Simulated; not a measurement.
## Run report: Ni²⁺, atomic calculation

The Ni²⁺ ion in the configuration [Ar] 3d8 (open shells shared over both j by 2j + 1). Computed at this level: Dirac Kohn-Sham, PBE, spin-unpolarised, spherical densities, point nucleus (the in-house radial solver).

### The input
```
Z 28
configuration [Ar] 3d8
relativity Dirac
functional pbe,pbe
spin unpolarised
j_filling average
nucleus point
c 137.035999084
```

Energies in input and log are in hartree, lengths in bohr.

Hardware: 1 CPU thread, shared host.

### Log
```
1s1/2   1   2.0000        -302.45030448
2s1/2   1   2.0000         -36.78178760
2p1/2   1   2.0000         -32.17482030
2p3/2   1   4.0000         -31.53216075
3s1/2   1   2.0000          -4.80372623
3p1/2   1   2.0000          -3.40134657
3p3/2   1   4.0000          -3.32046723
3d3/2   1   3.2000          -1.04777029
3d5/2   1   4.8000          -1.03875537
Etot -1519.598709737289
Ekin 1544.1946088002828
Encl -3632.3285649358004
Eh 631.4023401683592
Exc -62.86709377013066
err 1.925634098850853e-09
it 15
```

### Orbitals

| orbital | occupation | energy (eV) | ⟨r⟩ (bohr) | outer maximum (bohr) |
| --- | --- | --- | --- | --- |
| 1s | 2 | −8230.1 | 0.05409 | 0.0354 |
| 2s | 2 | −1000.9 | 0.2447 | 0.205 |
| 2p1/2 | 2 | −875.521 | 0.2131 | 0.163 |
| 2p3/2 | 4 | −858.034 | 0.2163 | 0.166 |
| 3s | 2 | −130.716 | 0.7406 | 0.640 |
| 3p1/2 | 2 | −92.555 | 0.7722 | 0.642 |
| 3p3/2 | 4 | −90.355 | 0.7823 | 0.650 |
| 3d3/2 | 3.2 | −28.511 | 0.9656 | 0.629 |
| 3d5/2 | 4.8 | −28.266 | 0.9714 | 0.632 |

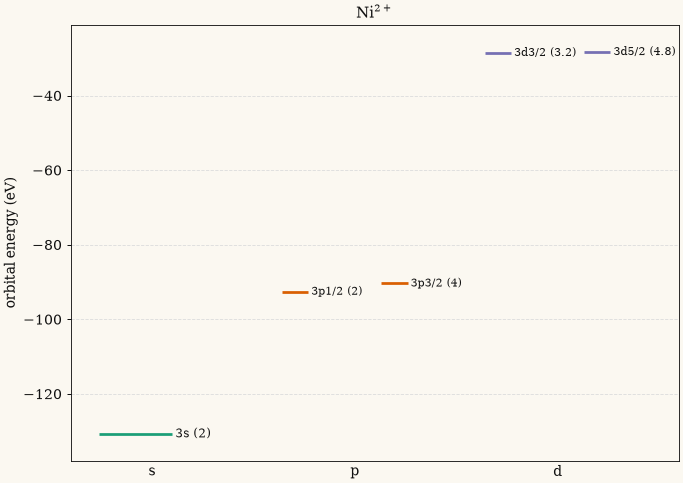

**Figure 1.** The outer levels are drawn by angular momentum (occupations in brackets, the lower j at the left of each column). The highest occupied level is 3d5/2 at −28.3 eV. From the top down the occupied levels run 3d5/2 (−28.3 eV), 3d3/2 (−28.5 eV), 3p3/2 (−90.4 eV), 3p1/2 (−92.6 eV), 3s (−130.7 eV). Spin-orbit splittings: 3d 0.245 eV, 3p 2.20 eV. The measured ionisation energy (NIST) is 35.2 eV; minus the highest level, 28.3 eV, lies 20 % below it, as is usual for a semilocal functional, whose potential decays too fast.

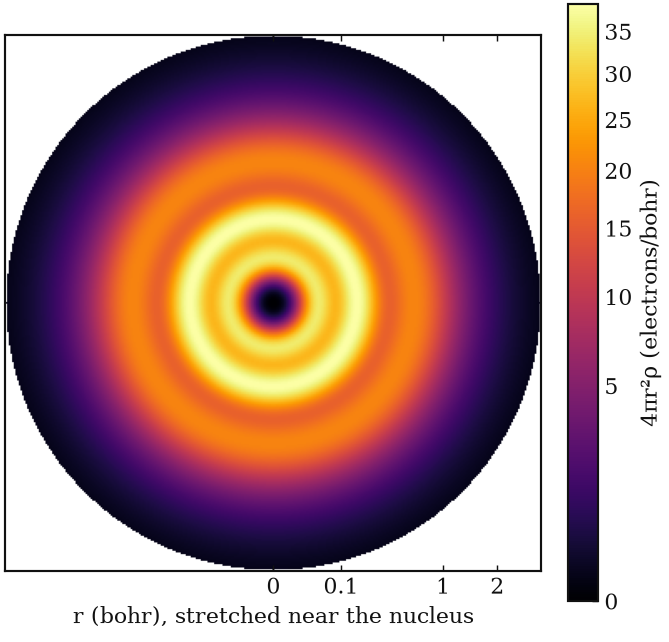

**Figure 2.** The radial density 4πr²ρ as a disc about the nucleus, with the radius drawn as r to the power 0.4. There are 3 maxima, at r = 0.0377, 0.172 and 0.629 bohr, parted by minima at 0.0818 and 0.396 bohr, inside which lie 2.1 and 10.8 electrons.

### Results in brief

| quantity | value |
| --- | --- |
| outcome | converged |
| total energy | −1519.5987 hartree |
| kinetic energy | 1544.1946 hartree |
| electron–nucleus energy | −3632.3286 hartree |
| Hartree energy | 631.402340 hartree |
| exchange–correlation energy | −62.867094 hartree |
| radius at density 0.001 e/bohr³ | 2.97 bohr |
| SCF iterations | 15 |

The run behind this took 0.07 s of wall time on one thread (processor not recorded).
